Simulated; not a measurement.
**Charge state 0 of Al_i (6-fold void) in AlH3 (Fd-3m)**

How does the lattice of AlH3 (Fd-3m) respond to Al_i (6-fold void) at charge 0, and which states lie at the filling edge? The model is a cell of 64 host atoms with 1 Al put in.

Calculated with an electronic-structure code; plane-wave PAW DFT, PBEsol; relaxation and single points of a defect supercell.

### Step 1. The starting structure

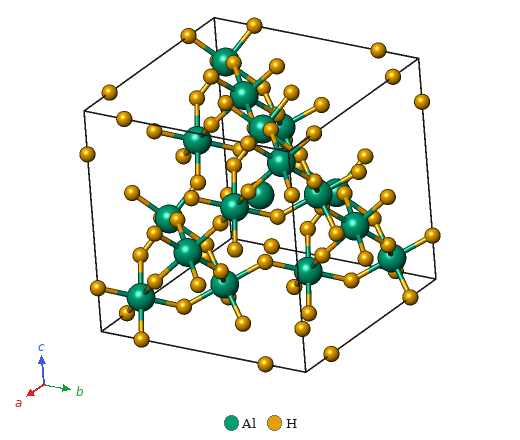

Start, viewed slightly off an axis; aluminium teal, hydrogen orange. Bonds to atoms that aren't drawn are left out. Some periodic images of atoms are drawn too.

The cell holds 65 atoms: 17 Al and 48 H. Its edges and angles: a = 9.021 Å, b = 9.021 Å, c = 9.021 Å, α = 90.0°, β = 90.0°, γ = 90.0°. It derives from AlH3 (space group Fd-3m). Nearest the centre at fractional (0.250, 0.250, 0.250): Al65 at 0.00 Å, H50 at 2.74 Å, H63 at 2.74 Å, H54 at 2.74 Å, H41 at 2.74 Å, H45 at 2.74 Å, H59 at 2.74 Å, H25 at 3.23 Å.

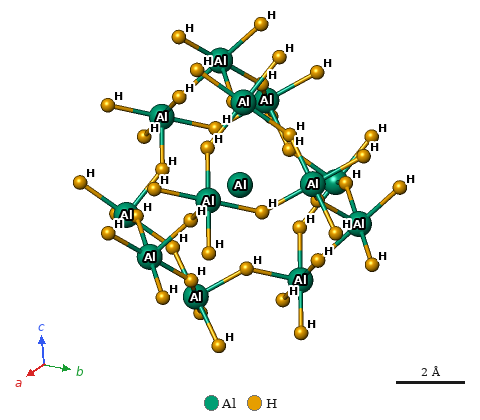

The atoms within 5 Å of the centre.

Known beforehand: the electronic dielectric constant, 3.61, and the static one, 7.73, from a response run on this crystal (DFPT, PBEsol) at that run's own cell.

The cell's shortest repeat is 9.0 Å.

The total moment is held at 1 μB.

### Step 2. Relaxation, PBEsol

Random displacements of about 0.05 Å break the site symmetry at the start, so that the relaxation can reach a distorted minimum if there is one. Forces are taken at one point at (¼, ¼, ¼). The electron count is odd, so at least one spin is unpaired; this run locks the moment at 1 μB.

File q0_M1.relax/input.yaml:

```yaml
crystal:
  lattice:
    - [9.02102757, 0.0, 0.0]
    - [0.0, 9.02102757, 0.0]
    - [0.0, 0.0, 9.02102757]
  atoms:
    - { symbol: Al, position: [0.125, 0.375, 0.875] }
    - { symbol: Al, position: [0.125, 0.875, 0.375] }
    - { symbol: Al, position: [0.625, 0.375, 0.375] }
    - { symbol: Al, position: [0.625, 0.875, 0.875] }
    - { symbol: Al, position: [0.375, 0.125, 0.875] }
    - { symbol: Al, position: [0.375, 0.625, 0.375] }
    - { symbol: Al, position: [0.875, 0.125, 0.375] }
    - { symbol: Al, position: [0.875, 0.625, 0.875] }
    - { symbol: Al, position: [0.375, 0.375, 0.625] }
    - { symbol: Al, position: [0.375, 0.875, 0.125] }
    - { symbol: Al, position: [0.875, 0.375, 0.125] }
    - { symbol: Al, position: [0.875, 0.875, 0.625] }
    - { symbol: Al, position: [0.125, 0.125, 0.625] }
    - { symbol: Al, position: [0.125, 0.625, 0.125] }
    - { symbol: Al, position: [0.625, 0.125, 0.125] }
    - { symbol: Al, position: [0.625, 0.625, 0.625] }
    - { symbol: H, position: [0.0, 0.0, 0.30329928] }
    - { symbol: H, position: [0.0, 0.5, 0.80329928] }
    - { symbol: H, position: [0.5, 0.0, 0.80329928] }
    - { symbol: H, position: [0.5, 0.5, 0.30329928] }
    - { symbol: H, position: [0.0, 0.0, 0.69670072] }
    - { symbol: H, position: [0.0, 0.5, 0.19670072] }
    - { symbol: H, position: [0.5, 0.0, 0.19670072] }
    - { symbol: H, position: [0.5, 0.5, 0.69670072] }
    - { symbol: H, position: [0.0, 0.30329928, 0.0] }
    - { symbol: H, position: [0.0, 0.80329928, 0.5] }
    - { symbol: H, position: [0.5, 0.30329928, 0.5] }
    - { symbol: H, position: [0.5, 0.80329928, 0.0] }
    - { symbol: H, position: [0.0, 0.19670072, 0.5] }
    - { symbol: H, position: [0.0, 0.69670072, 0.0] }
    - { symbol: H, position: [0.5, 0.19670072, 0.0] }
    - { symbol: H, position: [0.5, 0.69670072, 0.5] }
    - { symbol: H, position: [0.30329928, 0.0, 0.0] }
    - { symbol: H, position: [0.30329928, 0.5, 0.5] }
    - { symbol: H, position: [0.80329928, 0.0, 0.5] }
    - { symbol: H, position: [0.80329928, 0.5, 0.0] }
    - { symbol: H, position: [0.19670072, 0.0, 0.5] }
    - { symbol: H, position: [0.19670072, 0.5, 0.0] }
    - { symbol: H, position: [0.69670072, 0.0, 0.0] }
    - { symbol: H, position: [0.69670072, 0.5, 0.5] }
    - { symbol: H, position: [0.25, 0.25, 0.94670072] }
    - { symbol: H, position: [0.25, 0.75, 0.44670072] }
    - { symbol: H, position: [0.75, 0.25, 0.44670072] }
    - { symbol: H, position: [0.75, 0.75, 0.94670072] }
    - { symbol: H, position: [0.25, 0.25, 0.55329928] }
    - { symbol: H, position: [0.25, 0.75, 0.05329928] }
    - { symbol: H, position: [0.75, 0.25, 0.05329928] }
    - { symbol: H, position: [0.75, 0.75, 0.55329928] }
    - { symbol: H, position: [0.25, 0.44670072, 0.75] }
    - { symbol: H, position: [0.25, 0.94670072, 0.25] }
    - { symbol: H, position: [0.75, 0.44670072, 0.25] }
    - { symbol: H, position: [0.75, 0.94670072, 0.75] }
    - { symbol: H, position: [0.25, 0.05329928, 0.75] }
    - { symbol: H, position: [0.25, 0.55329928, 0.25] }
    - { symbol: H, position: [0.75, 0.05329928, 0.25] }
    - { symbol: H, position: [0.75, 0.55329928, 0.75] }
    - { symbol: H, position: [0.44670072, 0.25, 0.75] }
    - { symbol: H, position: [0.44670072, 0.75, 0.25] }
    - { symbol: H, position: [0.94670072, 0.25, 0.25] }
    - { symbol: H, position: [0.94670072, 0.75, 0.75] }
    - { symbol: H, position: [0.05329928, 0.25, 0.75] }
    - { symbol: H, position: [0.05329928, 0.75, 0.25] }
    - { symbol: H, position: [0.55329928, 0.25, 0.25] }
    - { symbol: H, position: [0.55329928, 0.75, 0.75] }
    - { symbol: Al, position: [0.25, 0.25, 0.25] }
  host:
    repeats: [1, 1, 1]
    atoms:
      - { symbol: Al, position: [0.125, 0.375, 0.875] }
      - { symbol: Al, position: [0.125, 0.875, 0.375] }
      # ... 62 more atoms of the perfect host
basis:
  ecutwfc: 420
  xc_grid: 2
hamiltonian:
  xc: pbesol
kpoints:
  mp_grid: { grid: [1, 1, 1], shift: [0.25, 0.25, 0.25] }
magnetization:
  spin_polarized: true
  initial_magnetization: 1
  spin_locking: { lock_magnetization: hard }
scf:
  occupations: { method: fixed }
  max_iter: 80
output:
  forces: true
  charged_corrections:
    epsilon: 3.61
    static_epsilon: 7.73
    defect_position: [0.25, 0.25, 0.25]
relax:
  f_tol: 0.02
  max_steps: 80
  random_displacement: { amplitude: 0.05, seed: 69 }
checkpoint:
  write: "../q0_M1.relax.run"
  compress: false
  write_wavefunctions: true
  write_every: 100000
```

Started as:

```
> dft run input.yaml --threads 4 --pin off --max-ram 7536MiB --backend cpu --events-out ev --progress --plain --runs-dir out
```

Numbers of over 12 decimals in the logs are rounded to 6 here.

The log of the run:

```text
[... repeated set-up lines and file paths are left out, and long positions are rounded to six places ...]
Engine: dft, aarch64-unknown-linux-gnu
Pseudopotentials: kind: paw
Pseudopotential: Al, paw, valence charge 3, recommended cutoff 420 eV (normal), Al.paw
Pseudopotential: H, paw, valence charge 1, recommended cutoff 420 eV (normal), H.paw
Functional definition: PBEsol
  exchange = pbesol_x
  correlation = pbesol_c
Crystal: 65 atoms, lattice volume = 734.122 Å³
Basis set: ecut = 420 eV, 14363 PW (Γ), exchange–correlation on 128×128×128 points (8 copies of the dense FFT grid, shifted against one another)
Bands: 115, of which v1, the nominal top of the filled ones, is band 50 counted from 1 (49 counted from 0)
Symmetry: 1 space group operations
k-points: 1
Non-local potential: Al, projectors of the file, l = 0: 2, l = 1: 2, l = 2: 1
Non-local potential: H, projectors of the file, l = 0: 2, l = 1: 1
PAW form: soft (Blöchl's): semilocal exchange-correlation on the pseudo side does not see the compensation charge
PAW frozen core: Al, regenerated for the run's functional, and the local potential with it (the file was generated under x = pbe(κ = 0.804, μ = 0.219515), c = pbe(β = 0.066725))
PAW one-centre angular grid: Al, 110 points (default); XC on 64 Gauss nodes
PAW one-centre angular grid: H, 110 points (default); XC on 64 Gauss nodes
Starting moments: Σ|m| = 1 μB on 65 of 65 sites
Initial wavefunctions: pseudopotential atomic-orbital guess
Functional: x = pbesol(κ = 0.804, μ = 0.123457), c = pbesol(β = 0.046)
SCF iter   1: F=—  HF=-9676.711120 eV  |F-HF|=—  |Δ(HF+E_count)|=         —  Δρ=3.77e-2 (↑3.66e-2 ↓3.77e-2)  dr2=3.55e1  dr2_m=6.22e-3  M=1.000 μB ∫|m|=1.001 μB  β_m=0.30  ethr=3.10e-3  ⟨swp⟩=5.0  Hψ=768  notcnv=0  defer=124
preconditioner: auto → Resta (q_TF=auto, 1.954 Å⁻¹)  ε∞=2.5  [insulator: Δε(μ)=0.047 eV  Ē_g=11.122 eV  n_scr=80 (ndim 8)  ℏωp=13.6 eV  f_vac=0.008  ε∞_Penn≈2.5]
spin=Collinear: Resta preconditioning applied to the charge; magnetization (m = ρ↑ − ρ↓) channel mixes plain (no charge-response kernel on spin).
SCF iter   2: F=—  HF=-9670.095316 eV  |F-HF|=—  |Δ(HF+E_count)|=    6.62e0  Δρ=2.55e-2 (↑2.44e-2 ↓2.55e-2)  dr2=1.65e1  dr2_m=1.12e-2  M=1.000 μB ∫|m|=1.001 μB  β_m=0.62  ethr=3.10e-3  ⟨swp⟩=3.0  Hψ=350  notcnv=0  defer=126
SCF iter   3: F=—  HF=-9664.206379 eV  |F-HF|=—  |Δ(HF+E_count)|=    5.89e0  Δρ=2.58e-3 (↑2.58e-3 ↓2.11e-3)  dr2=3.37e-1  dr2_m=3.24e-3  M=1.000 μB ∫|m|=1.073 μB  β_m=0.64  ethr=3.10e-3  ⟨swp⟩=2.0  Hψ=359  notcnv=0  defer=118
SCF iter   4: F=—  HF=-9664.235589 eV  |F-HF|=—  |Δ(HF+E_count)|=   2.92e-2  Δρ=1.23e-3 (↑1.23e-3 ↓1.05e-3)  dr2=6.14e-2  dr2_m=6.49e-4  M=1.000 μB ∫|m|=1.068 μB  β_m=0.82  ethr=3.41e-4  ⟨swp⟩=2.5  Hψ=225  notcnv=0  defer=127
SCF iter   5: F=—  HF=-9664.299239 eV  |F-HF|=—  |Δ(HF+E_count)|=   6.37e-2  Δρ=2.94e-4 (↑2.94e-4 ↓2.38e-4)  dr2=6.22e-3  dr2_m=4.49e-5  M=1.000 μB ∫|m|=1.060 μB  β_m=0.87  ethr=6.20e-5  ⟨swp⟩=2.0  Hψ=192  notcnv=0  defer=127
SCF iter   6: F=—  HF=-9664.311396 eV  |F-HF|=—  |Δ(HF+E_count)|=   1.22e-2  Δρ=1.30e-4 (↑1.30e-4 ↓7.74e-5)  dr2=7.80e-4  dr2_m=1.67e-5  M=1.000 μB ∫|m|=1.061 μB  β_m=0.89  ethr=6.29e-6  ⟨swp⟩=2.0  Hψ=317  notcnv=0  defer=127
SCF iter   7: F=—  HF=-9664.312493 eV  |F-HF|=—  |Δ(HF+E_count)|=   1.10e-3  Δρ=4.96e-5 (↑4.96e-5 ↓2.74e-5)  dr2=9.68e-5  dr2_m=2.50e-6  M=1.000 μB ∫|m|=1.061 μB  β_m=0.93  ethr=7.88e-7  ⟨swp⟩=2.5  Hψ=211  notcnv=0  defer=127
SCF iter   8: F=—  HF=-9664.312688 eV  |F-HF|=—  |Δ(HF+E_count)|=   1.94e-4  Δρ=1.15e-5 (↑1.15e-5 ↓6.54e-6)  dr2=5.13e-6  dr2_m=1.83e-7  M=1.000 μB ∫|m|=1.061 μB  β_m=0.91  ethr=1.01e-8  ⟨swp⟩=2.5  Hψ=553  notcnv=0
SCF iter   9: F=—  HF=-9664.312696 eV  |F-HF|=—  |Δ(HF+E_count)|=   8.62e-6  Δρ=5.29e-6 (↑5.29e-6 ↓2.05e-6)  dr2=6.71e-7  dr2_m=4.91e-8  M=1.000 μB ∫|m|=1.062 μB  β_m=0.96  ethr=5.18e-9  ⟨swp⟩=4.0  Hψ=438  notcnv=0
SCF iter  10: F=-9664.312698 eV  HF=-9664.312698 eV  |F-HF|=2.81e-8  |Δ(HF+E_count)|=   1.44e-6  Δρ=2.32e-6 (↑2.32e-6 ↓7.88e-7)  dr2=1.18e-7  dr2_m=9.27e-9  M=1.000 μB ∫|m|=1.062 μB  ethr=6.77e-10  ⟨swp⟩=3.5  Hψ=429  notcnv=0
SCF 1 converged in 10 iterations: F = -9664.312698 eV  dr2 = 1.18e-7
  greatest PAW one-centre occupation: 0.609 electrons in one spin orbital (limit 2), on the Al atom at site 64 (counted from 0), in its partial waves of l = 0
relax step   1: F+E_penalty+E_count = -9664.31269766 eV  Δ(F+E_penalty+E_count) = +0.000e0 eV  max|allowed force component| = 9.956e-1 eV/Å  Δτ_max = 0.0000 Å  (10 SCF iters, dr2 threshold 1.00e-5 eV, accepted)
[... the SCF cycles and remarks between the steps are left out from here to the last step ...]
relax step   2: F+E_penalty+E_count = -9664.86454573 eV  Δ(F+E_penalty+E_count) = -5.518e-1 eV  max|allowed force component| = 3.495e-1 eV/Å  Δτ_max = 0.0830 Å  (7 SCF iters, dr2 threshold 6.19e-5 eV, accepted)
relax step   3: F+E_penalty+E_count = -9664.94281781 eV  Δ(F+E_penalty+E_count) = -7.827e-2 eV  max|allowed force component| = 6.602e-2 eV/Å  Δτ_max = 0.0535 Å  (7 SCF iters, dr2 threshold 7.64e-6 eV, accepted)
relax step   4: F+E_penalty+E_count = -9664.94732674 eV  Δ(F+E_penalty+E_count) = -4.509e-3 eV  max|allowed force component| = 1.351e-1 eV/Å  Δτ_max = 0.1595 Å  (8 SCF iters, accepted)
relax step   5: F+E_penalty+E_count = -9664.96281536 eV  Δ(F+E_penalty+E_count) = -1.549e-2 eV  max|allowed force component| = 1.531e-1 eV/Å  Δτ_max = 0.1701 Å  (7 SCF iters, dr2 threshold 1.14e-6 eV, accepted)
relax step   6: F+E_penalty+E_count = -9664.99603064 eV  Δ(F+E_penalty+E_count) = -3.322e-2 eV  max|allowed force component| = 1.438e-1 eV/Å  Δτ_max = 0.1952 Å  (6 SCF iters, dr2 threshold 2.34e-5 eV, accepted)
relax step   7: F+E_penalty+E_count = -9665.03324136 eV  Δ(F+E_penalty+E_count) = -3.721e-2 eV  max|allowed force component| = 1.331e-1 eV/Å  Δτ_max = 0.1951 Å  (6 SCF iters, dr2 threshold 1.82e-5 eV, accepted)
relax step   8: F+E_penalty+E_count = -9665.07096335 eV  Δ(F+E_penalty+E_count) = -3.772e-2 eV  max|allowed force component| = 7.461e-2 eV/Å  Δτ_max = 0.1951 Å  (6 SCF iters, dr2 threshold 1.52e-5 eV, accepted)
relax step   9: F+E_penalty+E_count = -9665.09033932 eV  Δ(F+E_penalty+E_count) = -1.938e-2 eV  max|allowed force component| = 4.632e-2 eV/Å  Δτ_max = 0.1956 Å  (7 SCF iters, dr2 threshold 1.75e-6 eV, accepted)
relax step  10: F+E_penalty+E_count = -9665.09941845 eV  Δ(F+E_penalty+E_count) = -9.079e-3 eV  max|allowed force component| = 1.909e-2 eV/Å  Δτ_max = 0.2000 Å  (7 SCF iters, dr2 threshold 6.75e-7 eV, accepted)
relax step  11: F+E_penalty+E_count = -9665.09941846 eV  Δ(F+E_penalty+E_count) = -1.417e-8 eV  max|allowed force component| = 1.909e-2 eV/Å  Δτ_max = 0.0000 Å  (3 SCF iters, accepted)
relax step  12: F+E_penalty+E_count = -9665.10079330 eV  Δ(F+E_penalty+E_count) = -1.375e-3 eV  max|allowed force component| = 2.417e-2 eV/Å  Δτ_max = 0.0591 Å  (7 SCF iters, accepted)
relax step  13: F+E_penalty+E_count = -9665.10137175 eV  Δ(F+E_penalty+E_count) = -5.785e-4 eV  max|allowed force component| = 1.016e-2 eV/Å  Δτ_max = 0.0252 Å  (6 SCF iters, dr2 threshold 5.84e-7 eV, accepted)
iter 1 solved again at ethr=1.11e-11 eV; its pass at ethr=3.10e-3 eV (dr2=1.10e-8 eV) is discarded
SCF iter   1: F=—  HF=-9665.101372 eV  |F-HF|=—  |Δ(HF+E_count)|=         —  Δρ=4.29e-7 (↑4.29e-7 ↓3.09e-7)  dr2=1.10e-8  dr2_m=1.64e-10  M=1.000 μB ∫|m|=1.058 μB  β_m=0.30  ethr=1.11e-11  ⟨swp⟩=1.0  Hψ=562  notcnv=0  defer=118
SCF iter   2: F=-9665.101372 eV  HF=-9665.101372 eV  |F-HF|=2.35e-9  |Δ(HF+E_count)|=   1.11e-9  Δρ=3.02e-7 (↑3.02e-7 ↓2.12e-7)  dr2=4.49e-9  dr2_m=9.89e-11  M=1.000 μB ∫|m|=1.058 μB  ethr=1.11e-11  ⟨swp⟩=2.5  Hψ=335  notcnv=0
SCF 14 converged in 2 iterations: F = -9665.101372 eV  dr2 = 4.49e-9
relax step  14: F+E_penalty+E_count = -9665.10137176 eV  Δ(F+E_penalty+E_count) = -3.814e-9 eV  max|allowed force component| = 1.017e-2 eV/Å  Δτ_max = 0.0000 Å  (2 SCF iters, accepted)
NSCF: frozen V_eff on 1 k-points
the band table was solved once a step of the walk had ended and its energy, with any forces and stress, was formed, with the checks that follow a solve (1759 applications of the Hamiltonian). They found nothing against the state; [...]
SCF converged after 2 iterations
Magnetization: 1.0000 μB (50.0000 up, 49.0000 down)
Absolute magnetization: 1.0636 μB (∫|ρ↑−ρ↓|, with the PAW one-centre terms)
Spin contamination: 0.0045 ħ² per cell (⟨S²⟩ above its minimum at these occupations)
Per-site moments (μB) at R_I (Å): [(0.000883226, 0.704618), (0.00086645, 0.704567), (0.000379776, 0.706493), [... 62 left out ...]
Free energy (F): -9665.101372 eV
Harris-Foulkes:  -9665.101372 eV  (|F-HF|=2.35e-9)
Internal energy: -9665.101372 eV  (E = F + TS)
E sigma→0 (E₀):  -9665.101372 eV
Fermi energy:    2.744365 (↑ 2.744365, ↓ 0.777656) eV
--- Per-component energies (eV) ---
  E_band       = -367.583283
  E_kinetic    = 1064.097631
  E_local      = -1546.224926  (includes V_loc(G=0)·N_el)
  E_nonlocal   = 238.439357
  E_hartree    = 507.430904
  E_xc         = -1093.280914
  E_vxc        = -1047.482168  (∫ρ·V_xc dr)
  E_paw        = -7753.591925  (= ΣΔE_a)
  E_vpaw       = -91.215970  (= ΣTr[D̂ρ^β])
  E_aug_tail   = -0.059164  (compensation charges beyond the density's cutoff)
  E_ewald      = -1082.237699
  E_core_change = 0.325363  (= ΣΔE_core)
  E_smearing   = -0.000000  (= −TS)
  E_closure    = 0.000000  (closes the sum)
  Σ components = -9665.101372   (vs F -9665.101372, Δ=0.00e0)
--- Forces (eV/Å), atoms counted from 1 ---
  atom   1  Al     0.00527181    -0.00393364    -0.00043956
  atom   2  Al     0.00350581     0.00244854    -0.00160819
  [... 28 atoms left out ...]
  atom  31  H     -0.00141241     0.00148465     0.00006956
  [... 5 atoms left out ...]
  atom  37  H      0.00144479    -0.00083746    -0.00310254
  atom  38  H     -0.00142893     0.00211140     0.00363495
  [... 2 atoms left out ...]
  atom  41  H      0.00158723     0.00247036    -0.00032580
  [... 3 atoms left out ...]
  atom  45  H      0.00480012     0.00528107     0.00302788
  [... 4 atoms left out ...]
  atom  50  H      0.00089723     0.00069902    -0.00002904
  [... 3 atoms left out ...]
  atom  54  H      0.00711347     0.00084978     0.00676270
  [... 4 atoms left out ...]
  atom  59  H     -0.00035839     0.00137887     0.00261865
  [... 3 atoms left out ...]
  atom  63  H      0.00259872     0.00478663     0.00396651
  [... 1 atom left out ...]
  atom  65  Al    -0.00332859     0.00758180     0.00024538
  max |Σ_I F_I| component: 6.26e-5 eV/Å
--- Band table (eV) ---
  k-point 0 ↑: bands = ["-8.7972", "-8.2149", "-8.2147", "-8.1627", [... 107 left out ...] "9.7605", "9.7808", "9.7818", "9.9792"]
  k-point 0 ↓: bands = ["-8.7734", "-8.1959", "-8.1956", "-8.1540", [... 107 left out ...] "9.8416", "9.8425", "9.9605", "10.0143"]
--- Relaxed structure (14 steps of the walk, 14 accepted, 0 SCFs on fresh bases) ---
  F+E_penalty+E_count = -9665.10137176 eV   max|allowed force component| = 1.017e-2 eV/Å
  atoms:
    - { symbol: Al, position: [0.126904, 0.381070, 0.873461] }
    - { symbol: Al, position: [0.126837, 0.873328, 0.381182] }
    [... 28 atoms left out ...]
    - { symbol: H, position: [0.505209, 0.198377, -0.000753] }
    [... 5 atoms left out ...]
    - { symbol: H, position: [0.198546, -0.000645, 0.504985] }
    - { symbol: H, position: [0.198824, 0.504895, -0.000685] }
    [... 2 atoms left out ...]
    - { symbol: H, position: [0.253319, 0.253064, 0.945643] }
    [... 3 atoms left out ...]
    - { symbol: H, position: [0.250058, 0.249840, 0.554273] }
    [... 4 atoms left out ...]
    - { symbol: H, position: [0.253346, 0.945570, 0.253164] }
    [... 3 atoms left out ...]
    - { symbol: H, position: [0.250117, 0.554499, 0.249858] }
    [... 4 atoms left out ...]
    - { symbol: H, position: [0.945895, 0.253061, 0.253116] }
    [... 3 atoms left out ...]
    - { symbol: H, position: [0.554524, 0.249878, 0.249832] }
    [... 1 atom left out ...]
    - { symbol: Al, position: [0.155998, 0.154242, 0.155236] }
```

Run time: 80 s. Hardware: 4 threads of Arm Neoverse V1, shared host; peak memory 1.2 GiB; 5.1 min of CPU time.

Relaxation path:

| step | energy less that of the first step (eV) | largest force component (eV/Å) |
| --- | --- | --- |
| 1 | 0.0000 | 0.9956 |
| 2 | -0.5518 | 0.3495 |
| 3 | -0.6301 | 0.0660 |
| 4 | -0.6346 | 0.1351 |
| 5 | -0.6501 | 0.1531 |
| 6 | -0.6833 | 0.1438 |
| 7 | -0.7205 | 0.1331 |
| 8 | -0.7583 | 0.0746 |
| 9 | -0.7776 | 0.0463 |
| 10 | -0.7867 | 0.0191 |
| 11 | -0.7867 | 0.0191 |
| 12 | -0.7881 | 0.0242 |
| 13 | -0.7887 | 0.0102 |
| 14 | -0.7887 | 0.0102 |

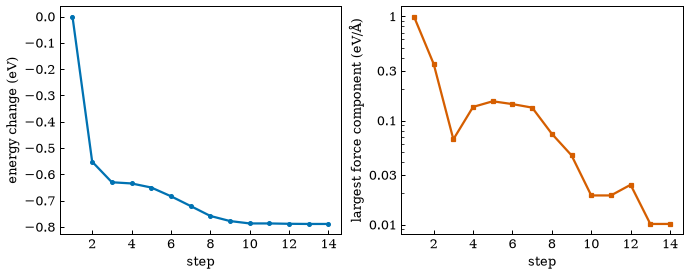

Energy and largest force along the relaxation.

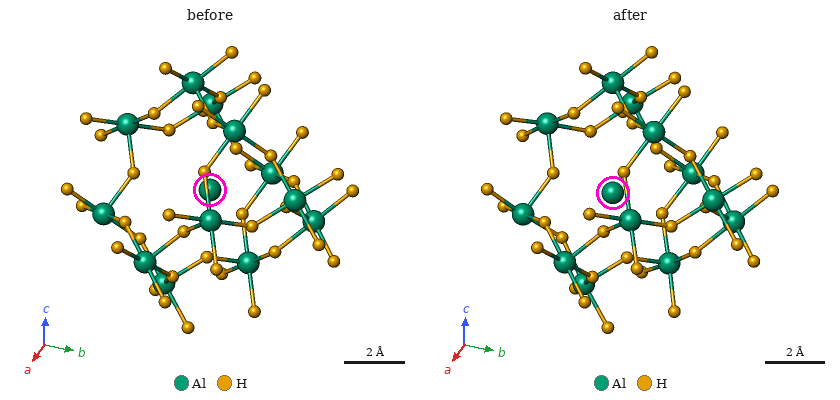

Before and after: the atoms that start within 5 Å of the centre. Al65, which moves most, is ringed if it is among them.

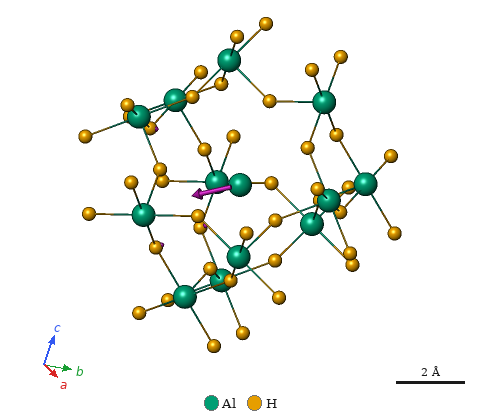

Displacements in the relaxation from the typed sites near the centre, scaled; the longest in the cell stands for 1.48 Å.

The atoms that moved most (Å, from the sites as typed, ahead of the random displacement):

| atom | dx | dy | dz | length |
| --- | --- | --- | --- | --- |
| Al65 | -0.850 | -0.864 | -0.855 | 1.483 |
| H33 | 0.032 | 0.080 | 0.080 | 0.117 |
| H17 | 0.079 | 0.079 | 0.034 | 0.116 |
| H25 | 0.078 | 0.036 | 0.078 | 0.116 |
| Al2 | 0.015 | -0.015 | 0.056 | 0.060 |
| Al10 | 0.056 | -0.014 | 0.015 | 0.059 |
| Al5 | 0.055 | 0.016 | -0.015 | 0.059 |
| Al1 | 0.015 | 0.055 | -0.014 | 0.059 |

The largest force component ends at 0.0102 eV/Å, within the tolerance of 0.02 eV/Å. The energy fell by 0.79 eV, counted from the randomly displaced start.

Neighbours of Al65 at the end:

| atom | distance (Å) |
| --- | --- |
| H50 | 2.257 |
| H41 | 2.267 |
| H59 | 2.273 |
| H33 | 2.307 |
| H17 | 2.315 |
| H25 | 2.327 |
| Al10 | 3.259 |
| Al2 | 3.263 |
| Al5 | 3.265 |
| Al7 | 3.271 |
| Al1 | 3.274 |
| Al11 | 3.276 |

[end of part 1 of 2]

[Logs are printed without paths, hosts, clocks, repeated set-up lines and the standing remarks that a program may print on its own settings, such as how far it seeks lower states.]

[Hosts, paths, dates, database ids (printed as entryN), source tags and the programs' standing remarks are cut or masked in the printed files.]

[A defect's name tells the site on which it was built; relaxed atoms can leave that site.]

[For some hosts the program warned that the k-mesh of the response run may be too coarse for force constants and the static dielectric constant; such warnings are not shown here.]
